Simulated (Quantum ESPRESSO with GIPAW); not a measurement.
# (NH₄)₂SeO₄: which site gives which ¹⁵N line

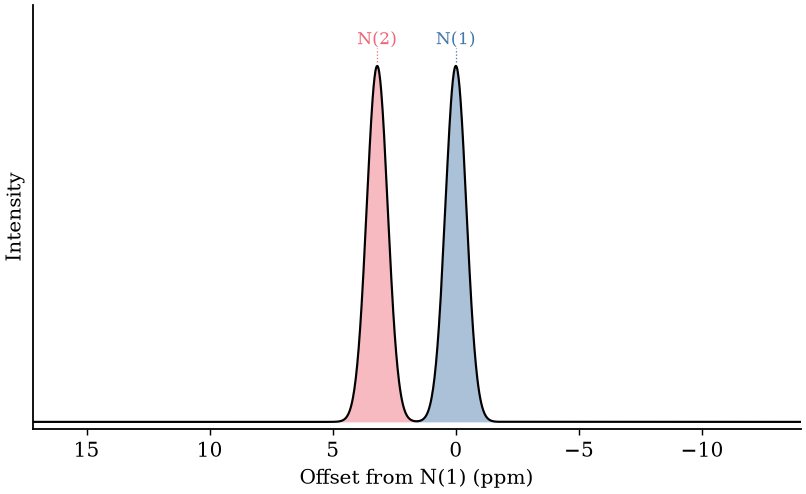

(NH₄)₂SeO₄ in the monoclinic space group C2/m. Shieldings were computed by the GIPAW method with PBEsol in Quantum ESPRESSO, after atoms and cell had been relaxed with PBEsol-D3(BJ). The axis gives shifts against the most shielded site, N(1), without a reference compound. The spectrum is drawn from the tensors for spinning at 8 kHz in 18.8 T, with lines 1.0 ppm wide; couplings between nuclei are left out.

```
site                neighbours  atoms in the computed cell  offset (ppm)
N(2)  four H at 1.04 to 1.05 Å                           2           3.2
N(1)  four H at 1.04 to 1.06 Å                           2           0.0
```

Each line's area counts the atoms of its site, here 1 : 1 from left to right. The scale runs to the left, so the line farthest to the right belongs to the most shielded site, N(1).

Measured cost of this study's runs, whether or not they are used above (PBEsol, H8SeN2O4, 30 atoms, k-mesh 3×3×2, cutoff 65 Ry), all on 8 MPI ranks of Intel Xeon at 2.60GHz (Ice Lake), shared host:

| program | run | wall time |
| --- | --- | --- |
| Quantum ESPRESSO's pw.x | SCF | 2.2 min |
| Quantum ESPRESSO's gipaw.x | NMR shieldings | 22 min |

Each time is that of one step. Some steps read the files of earlier runs, which need not all be listed here.

[This study's Quantum ESPRESSO runs used a patched development version (8.0dev).]
